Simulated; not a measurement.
# NaCl (Fm-3m): V_Na, q = +1, part 2 of 2

How does the lattice of NaCl (Fm-3m) respond to V_Na at charge +1, and which states lie at the filling edge? The model is a cell of 54 host atoms with 1 Na taken out.

Plane-wave PAW DFT, PBEsol; relaxation and single points of a defect supercell at fixed charge in a uniform background.

So far: Starting point; Geometry, PBEsol.

**2. Geometry, PBEsol (continued)**

Level of this step: plane-wave PAW DFT, PBEsol; relaxation of all atoms of a defect supercell at fixed charge in a uniform background; PAW set soft_1.

Step by step:

| step | energy less that of the first step (eV) | largest force component (eV/Å) |
| --- | --- | --- |
| 1 | 0.0000 | 0.1649 |
| 2 | -0.1824 | 0.0995 |
| 3 | -0.2168 | 0.0243 |
| 4 | -0.2178 | 0.0076 |

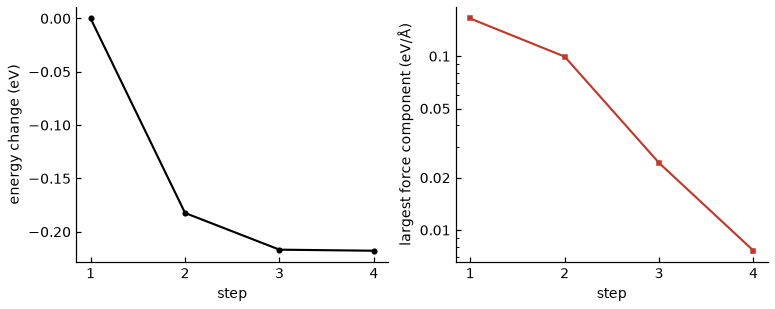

Energy and largest force along the relaxation.

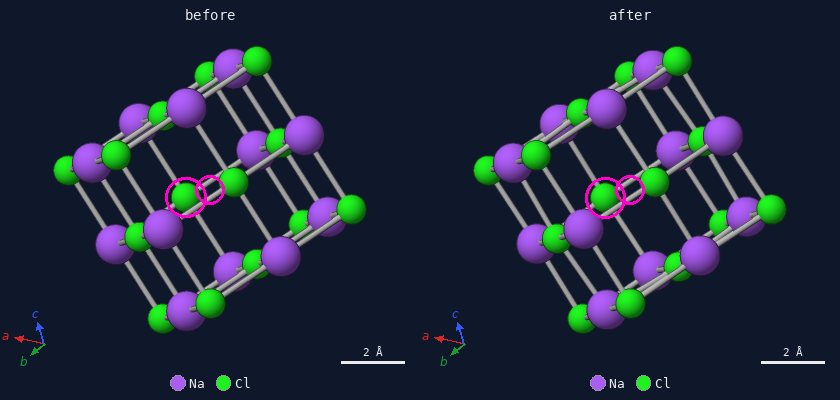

Before and after: the atoms that start within 5 Å of the centre. Cl44, which moves most, is ringed if it is among them. A ring with no atom in it marks the empty centre.

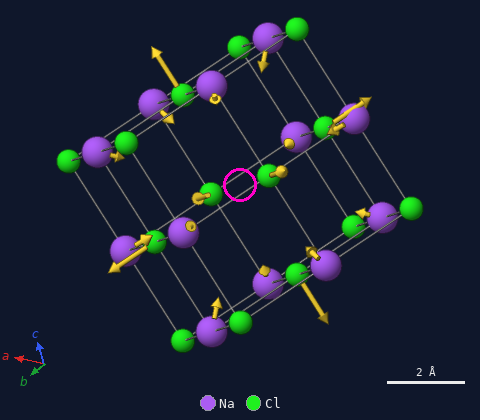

Displacements in the relaxation from the typed sites near the centre, exaggerated, the mean shift taken out; the longest in the cell stands for 0.10 Å. A ring marks the centre wherever it is empty.

The atoms that moved most (Å, from the sites as typed, ahead of the random displacement, the mean shift of all atoms taken out):

| atom | dx | dy | dz | length |
| --- | --- | --- | --- | --- |
| Cl44 | -0.099 | -0.001 | 0.000 | 0.099 |
| Cl32 | -0.001 | -0.099 | 0.000 | 0.099 |
| Cl34 | 0.099 | 0.000 | 0.000 | 0.099 |
| Cl46 | 0.000 | 0.098 | 0.000 | 0.098 |
| Cl50 | 0.000 | 0.000 | 0.098 | 0.098 |
| Cl28 | 0.000 | 0.000 | -0.097 | 0.097 |
| Na21 | -0.033 | 0.033 | 0.000 | 0.047 |
| Na47 | 0.000 | -0.033 | 0.033 | 0.046 |

The largest force component ends at 0.0076 eV/Å, within the tolerance of 0.02 eV/Å. The energy fell by 0.22 eV, counted from the randomly displaced start.

The atoms nearest to the centre after the run:

| atom | distance (Å) |
| --- | --- |
| Cl28 | 2.889 |
| Cl34 | 2.898 |
| Cl46 | 2.899 |
| Cl32 | 2.900 |
| Cl44 | 2.902 |
| Cl50 | 2.908 |
| Na35 | 3.908 |
| Na47 | 3.908 |
| Na21 | 3.913 |
| Na9 | 3.916 |
| Na37 | 3.921 |
| Na33 | 3.922 |
| Na13 | 3.922 |
| Na45 | 3.923 |
| Na52 | 3.927 |
| Na49 | 3.931 |

**3. Levels and charges at this geometry**

Defect states can disperse in a cell of this size, so the energy is taken again at a 2×2×2 shifted mesh, on the relaxed structure. This run also reports how far each state near the gap is spread, and the spin density at the nuclei.

The sampling is now a 2×2×2 shifted mesh.

Input file qp1_M2.point/input.yaml:

```yaml
crystal:
  checkpoint: "../qp1_M2.relax.run"
  host: checkpoint
total_charge: 1
basis:
  ecutwfc: 420
  xc_grid: 2
hamiltonian:
  xc: pbesol
  pseudopotentials: { kind: paw, paw: { folder: soft_1 }, xc_functional: pbe }
kpoints:
  mp_grid: { grid: [2, 2, 2], shift: [0.5, 0.5, 0.5] }
magnetization:
  spin_polarized: true
  initial_magnetization: 2
  spin_locking: { lock_magnetization: hard }
scf:
  occupations: { method: fermi_dirac, width: 0.01 }
  max_iter: 60
output:
  forces: true
  eigenvalues: true
  charged_corrections:
    epsilon: 2.56
    static_epsilon: 6.02
    defect_position: [0.666667, 0.666667, 0.333333]
  eigenstates: { localisation: true }
  populations: true
  efg: {}
checkpoint:
  read: "../qp1_M2.relax.run"
  write: "../qp1_M2.point.run"
  compress: false
  write_wavefunctions: false
  write_every: 100000
```

The run is started by

```sh
> dft run input.yaml --threads 4 --pin off --max-ram 15073MiB --backend cpu --events-out ev --progress --plain --runs-dir out
```

Numbers of over 12 decimals in the logs are rounded to 6 here.

What it wrote:

```text
[...]
crystal.checkpoint: the structure is that of <dir>, a `relax` run, at its step 4: its result, under pbesol at a charge of 1 e; 53 atoms read, 0 with a starting moment; crystal.structure_sha256 for this input is
[...]
Crystal: 53 atoms, lattice volume = 1186.628 Å³
Basis set: ecut = 420 eV, 23289 PW (Γ), exchange–correlation on 160×160×160 points (8 copies of the dense FFT grid, shifted against one another)
Bands: 265, of which v1, the nominal top of the filled ones, is band 211 counted from 1 (210 counted from 0)
Symmetry: 1 space group operations
[...]
k-points: 4 of 8 (time reversal used)
[...]
Stability of the state it starts from, as read at its close in the collinear treatment: not read negative (Ritz values of 1 − χ₀K, real part plus size of imaginary part, from 1.0 to 1.2, by its mixing steps under no symmetry); [...]
Starting moments: Σ|m| = 2 μB on 53 of 53 sites; this step starts from the density that it was given
[...]
iter 1 solved again at ethr=2.14e-5 eV; its pass at ethr=3.10e-3 eV (dr2=9.02e-2 eV) is discarded
SCF iter   1: F=—  HF=-67107.820560 eV  |F-HF|=—  |Δ(HF+E_count)|=         —  Δρ=2.41e-3 (↑1.52e-4 ↓2.41e-3)  dr2=1.02e-1  dr2_m=1.64e-2  M=2.000 μB ∫|m|=2.059 μB  β_m=0.30  ethr=2.14e-5  ⟨swp⟩=7.4  Hψ=13578  notcnv=0  defer=37
[...]
spin=Collinear: Kerker preconditioning applied to the charge; magnetization (m = ρ↑ − ρ↓) channel mixes plain (no charge-response kernel on spin).
SCF iter   2: F=—  HF=-67107.815657 eV  |F-HF|=—  |Δ(HF+E_count)|=   4.90e-3  Δρ=1.54e-3 (↑1.59e-4 ↓1.54e-3)  dr2=4.40e-2  dr2_m=6.78e-3  M=2.000 μB ∫|m|=2.055 μB  β_m=0.56  ethr=2.14e-5  ⟨swp⟩=2.4  Hψ=2319  notcnv=0  defer=23
[...]
SCF iter  15: F=-67107.811697 eV  HF=-67107.811697 eV  |F-HF|=3.41e-9  |Δ(HF+E_count)|=   1.14e-9  Δρ=3.90e-7 (↑1.48e-7 ↓3.90e-7)  dr2=7.73e-9  dr2_m=3.60e-10  M=2.000 μB ∫|m|=2.050 μB  ethr=4.31e-12  ⟨swp⟩=2.8  Hψ=4174  notcnv=0
SCF 1 converged in 15 iterations: F = -67107.811697 eV  dr2 = 7.73e-9
[...]
SCF converged after 15 iterations
[...]
Magnetization: 2.0000 μB (212.0000 up, 210.0000 down)
Absolute magnetization: 2.0507 μB (∫|ρ↑−ρ↓|, with the PAW one-centre terms)
[...]
Per-site moments (μB) at R_I (Å): [(0.00092619, 1.128071), (0.056223, 1.154790), (2.712682545021737e-6, 1.154773), [... 50 left out ...]
Free energy (F): -67107.811697 eV
[...]
Internal energy: -67107.797886 eV  (E = F + TS)
E sigma→0 (E₀):  -67107.804792 eV
Entropy (-TS):   -0.013810 eV (-0.261 meV/atom)
Fermi energy:    0.905366 (↑ 3.604964, ↓ 0.904168) eV
[...]
--- Forces (eV/Å), atoms counted from 1 ---
  atom   1  Na    -0.01090563    -0.01179166     0.01824151
  atom   2  Cl    -0.00707481    -0.00617540    -0.00325406
  [... 6 atoms left out ...]
  atom   9  Na    -0.00997892     0.01125442    -0.00027944
  [... 11 atoms left out ...]
  atom  21  Na     0.01135944    -0.01057457    -0.00053095
  [... 6 atoms left out ...]
  atom  28  Cl    -0.00553714    -0.00535675     0.01488385
  [... 3 atoms left out ...]
  atom  32  Cl    -0.00478961     0.01629952    -0.00552549
  [... 1 atom left out ...]
  atom  34  Cl    -0.01662827     0.00488429     0.00504127
  atom  35  Na     0.01048497    -0.00024085    -0.01089461
  [... 8 atoms left out ...]
  atom  44  Cl     0.01614616    -0.00484476    -0.00535360
  [... 1 atom left out ...]
  atom  46  Cl     0.00527142    -0.01553264     0.00517739
  atom  47  Na    -0.00016994     0.01072127    -0.01085457
  [... 2 atoms left out ...]
  atom  50  Cl     0.00463936     0.00509474    -0.01583763
  [... 3 atoms left out ...]
  max |Σ_I F_I| component: 2.02e-5 eV/Å
--- PAW observables at the nuclei: V_zz in 10²¹ V/m², potentials from the cell's mean, atoms counted from 1 ---
  [... 16 lines on atoms farther from the defect left out ...]
  atom   9  Na V_zz =    -0.042255   η = 0.6116   by run symmetry: allowed
            electrostatic potential = -975.084854 V   contact ρ = 5894.990175 e/Å³   contact ρ_s (e/Å³): all electrons -0.013053, valence -0.012473
  [... 22 lines on atoms farther from the defect left out ...]
  atom  21  Na V_zz =    -0.041409   η = 0.7020   by run symmetry: allowed
[...]
atom  28  Cl V_zz =    +3.197984   η = 0.1505   by run symmetry: allowed
[...]
atom  32  Cl V_zz =    +3.172890   η = 0.1513   by run symmetry: allowed
[...]
atom  34  Cl V_zz =    +3.176378   η = 0.1495   by run symmetry: allowed
[...]
atom  35  Na V_zz =    -0.042075   η = 0.5964   by run symmetry: allowed
[...]
atom  44  Cl V_zz =    +3.177685   η = 0.1509   by run symmetry: allowed
[...]
atom  46  Cl V_zz =    +3.189925   η = 0.1487   by run symmetry: allowed
[...]
atom  47  Na V_zz =    -0.041305   η = 0.6245   by run symmetry: allowed
[...]
atom  50  Cl V_zz =    +3.187581   η = 0.1483   by run symmetry: allowed
[...]
--- Charged-cell corrections in eV (Makov–Payne, q = +1.000 e, ε = 2.560 of the electrons, 6.020 with the ions) ---
[...]
E_corr1          = +0.767273  (monopole, q²α_M/2εL)
  F Makov-Payne    = n/a  (the rows are of the electrons' constant alone; dft place-levels tells what screens the charge)
[...]
--- Band table (eV; the first three rows and the last of 8) ---
[...]
[... further k-points left out ...]
--- Löwdin populations: 53 sites ---
  site symbol       q [e]    m [muB]
     0     Na      8.3134    -0.0016
     1     Cl      7.5997     0.0650
  [... 6 atoms left out ...]
     8     Na      8.3067    -0.0016
  [... 11 atoms left out ...]
    20     Na      8.3066    -0.0016
  [... 6 atoms left out ...]
    27     Cl      7.5374     0.1621
  [... 3 atoms left out ...]
    31     Cl      7.5378     0.1615
  [... 1 atom left out ...]
    33     Cl      7.5377     0.1616
    34     Na      8.3067    -0.0016
  [... 8 atoms left out ...]
    43     Cl      7.5377     0.1617
  [... 1 atom left out ...]
    45     Cl      7.5375     0.1619
    46     Na      8.3067    -0.0016
  [... 2 atoms left out ...]
    49     Cl      7.5376     0.1618
  [... 3 atoms left out ...]
  spilling = 0.002266 (of n_electrons = 422.000000)
```

Run time: 2.4 min. Hardware: 4 threads of Intel Xeon Platinum 8559C (Emerald Rapids), shared host; peak memory 5.8 GiB; 9 min of CPU time.

Reading the cycles: dr2 is the Hartree energy of the density residual (eV), the measure of convergence; HF is the Harris–Foulkes estimate of the energy, which meets the free energy F at convergence.

Under PBEsol at a 2×2×2 shifted mesh the largest force component on this structure is 0.02 eV/Å.

States next to the filling edge at the first k-point, on the run's own zero (eigenstates.tsv). The participation number counts the atoms that a state is spread over, of 53; bands count from 0.

| spin | band | energy (eV) | occupation | participation | largest share on | share |
| --- | --- | --- | --- | --- | --- | --- |
| down | 204 | 0.741 | 1.00 | 23.7 | Cl34 | 0.06 |
| down | 205 | 0.794 | 1.00 | 25.6 | Cl40 | 0.06 |
| down | 206 | 0.794 | 1.00 | 25.5 | Cl53 | 0.07 |
| down | 207 | 0.814 | 1.00 | 21.0 | Cl34 | 0.07 |
| down | 208 | 0.900 | 0.61 | 10.6 | Cl44 | 0.17 |
| down | 209 | 0.900 | 0.61 | 10.5 | Cl28 | 0.18 |
| down | 210 | 0.968 | 0.00 | 24.4 | Cl34 | 0.08 |
| down | 211 | 0.968 | 0.00 | 24.4 | Cl28 | 0.07 |
| down | 212 | 6.331 | 0.00 | 52.3 | Na3 | 0.02 |
| down | 213 | 7.564 | 0.00 | 52.6 | Na25 | 0.02 |
| down | 214 | 8.051 | 0.00 | 49.0 | Cl48 | 0.03 |
| up | 206 | 0.712 | 1.00 | 21.2 | Cl44 | 0.10 |
| up | 207 | 0.737 | 1.00 | 30.2 | Cl34 | 0.04 |
| up | 208 | 0.768 | 1.00 | 27.8 | Cl50 | 0.05 |
| up | 209 | 0.769 | 1.00 | 27.8 | Cl34 | 0.06 |
| up | 210 | 0.884 | 1.00 | 29.7 | Cl24 | 0.04 |
| up | 211 | 0.884 | 1.00 | 29.7 | Cl34 | 0.04 |
| up | 212 | 6.319 | 0.00 | 52.3 | Na3 | 0.02 |
| up | 213 | 7.551 | 0.00 | 52.7 | Na25 | 0.02 |
| up | 214 | 8.036 | 0.00 | 49.1 | Cl48 | 0.03 |
| up | 215 | 8.037 | 0.00 | 49.2 | Cl10 | 0.03 |
| up | 216 | 8.050 | 0.00 | 48.3 | Cl6 | 0.05 |

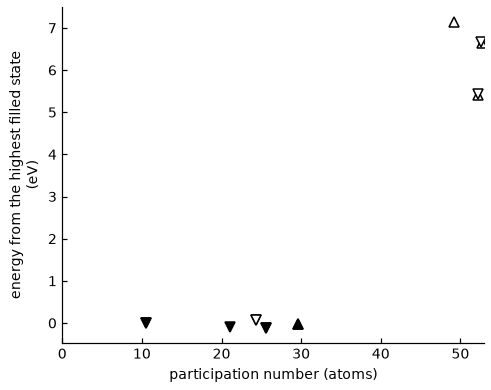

States next to the filling edge at the first k-point: energy against spread. Filled marks are occupied, open marks empty; triangles up and down are the spins.

Löwdin populations of the atoms near the centre, and their excess over far atoms of the same element, which can also hold differences between inequivalent host sites (the log counts sites from 0):

| atom | distance from the centre (Å) | electrons | excess |
| --- | --- | --- | --- |
| Cl28 | 2.89 | 7.537 | -0.068 |
| Cl34 | 2.90 | 7.538 | -0.067 |
| Cl46 | 2.90 | 7.538 | -0.068 |
| Cl32 | 2.90 | 7.538 | -0.067 |
| Cl44 | 2.90 | 7.538 | -0.067 |
| Cl50 | 2.91 | 7.538 | -0.067 |
| Na35 | 3.91 | 8.307 | -0.004 |
| Na47 | 3.91 | 8.307 | -0.004 |

The largest moments in the atoms' spheres: Cl28 0.14, Cl46 0.14, Cl50 0.14, Cl44 0.13, Cl34 0.13, Cl32 0.13 μB.

Isotropic hyperfine couplings from the contact spin densities (Fermi contact term with core polarisation, no dipolar part), the largest:

| atom | isotope | distance from the centre (Å) | contact spin density (e/Å³) | A (MHz) |
| --- | --- | --- | --- | --- |
| Cl28 | 35Cl | 2.89 | 0.0401 | 1.3 |
| Cl46 | 35Cl | 2.90 | 0.0400 | 1.3 |
| Cl50 | 35Cl | 2.91 | 0.0400 | 1.3 |
| Cl34 | 35Cl | 2.90 | 0.0399 | 1.3 |
| Cl44 | 35Cl | 2.90 | 0.0399 | 1.3 |
| Cl32 | 35Cl | 2.90 | 0.0399 | 1.3 |
| Na11 | 23Na | 5.63 | -0.0136 | -1.2 |
| Na29 | 23Na | 5.63 | -0.0136 | -1.2 |
| Na23 | 23Na | 5.63 | -0.0136 | -1.2 |
| Na1 | 23Na | 5.64 | -0.0136 | -1.2 |

From the caveats of place-levels on the PBEsol run of this state at a 2×2×2 shifted mesh, each cut to its opening words:

- charge +1 (2 μB): it parts from the run at its places by a charge that spreads by about 3.4 Å along one vector (1.7 Å or more is wide), by its potential at epsilon 2.56, taken [...]
- charge +1 (2 μB): a band-filling correction moves a carrier to the host's band edge, which changes its energy by -0.187 eV
- charge +1 (2 μB): its alignment with the host at atomic sites is doubtful: the cell is too small to show whether the defect's potential has decayed: take a larger one

**4. Outcome**

```
charge                                                                 : +1
total moment                                                           : 2.00 μB, locked in the input
energy gained in the first finished relaxation of this state as set up : 0.22 eV, from the randomly displaced start
largest displacement from the ideal sites                              : 0.10 Å
atoms nearest to the centre                                            : Cl 2.89, Cl 2.90, Cl 2.90, Cl 2.90, Cl 2.90, Cl 2.91 Å
states at the filling edge                                             : filled in part
largest moment in an atom's sphere                                     : 0.14 μB on Cl28; 5 others come within a tenth of that
```

At charge +1 the cell relaxes by 0.22 eV from its start (a figure that depends in part on that start) in its first finished relaxation; after the last one (PBEsol) atoms stand up to 0.10 Å from the ideal sites. place-levels (PBEsol) holds charge +1 at 2 μB (lowest) and 0 μB (0.00 eV over the lowest), and puts (+1/0) at 0.00 eV (with band filling) above the valence top, with a gap of 5.01 eV. The energy fell by 0.218 eV from the randomly displaced start; against the sites as typed, Cl44 ends farthest off, by 0.10 Å, once the mean shift is taken out. Against a neutral run at the same places, place-levels reads the difference in charge as wide (3.43 Å where it is widest against the cell, wide from 1.68 Å); the carrier so read can be that of either run. Under PBEsol at a 2×2×2 shifted mesh, some levels at the filling edge are filled in part, under a smearing of 0.01 eV. Under PBEsol at a 2×2×2 shifted mesh, the place-levels run that reads this state adds a band-filling term of -0.19 eV, which it does where it finds carriers beyond a band edge of the host. Under PBEsol the spin or a carrier reads as spread out; as far as it is, those hyperfine couplings shrink as the cell grows and aren't those of a centre alone. Keep in mind: PBEsol makes the gap too small and tends to spread out bound carriers.

[Logs are printed without paths, hosts, clocks, repeated set-up lines and the standing remarks that a program may print on its own settings, such as how far it seeks lower states.]

[Hosts, paths, dates, database ids (printed as entryN), source tags and the programs' standing remarks are cut or masked in the printed files.]

[A defect's name tells the site on which it was built; relaxed atoms can leave that site.]

[For some hosts the program warned that the k-mesh of the response run may be too coarse for force constants and the static dielectric constant; such warnings are not shown here.]
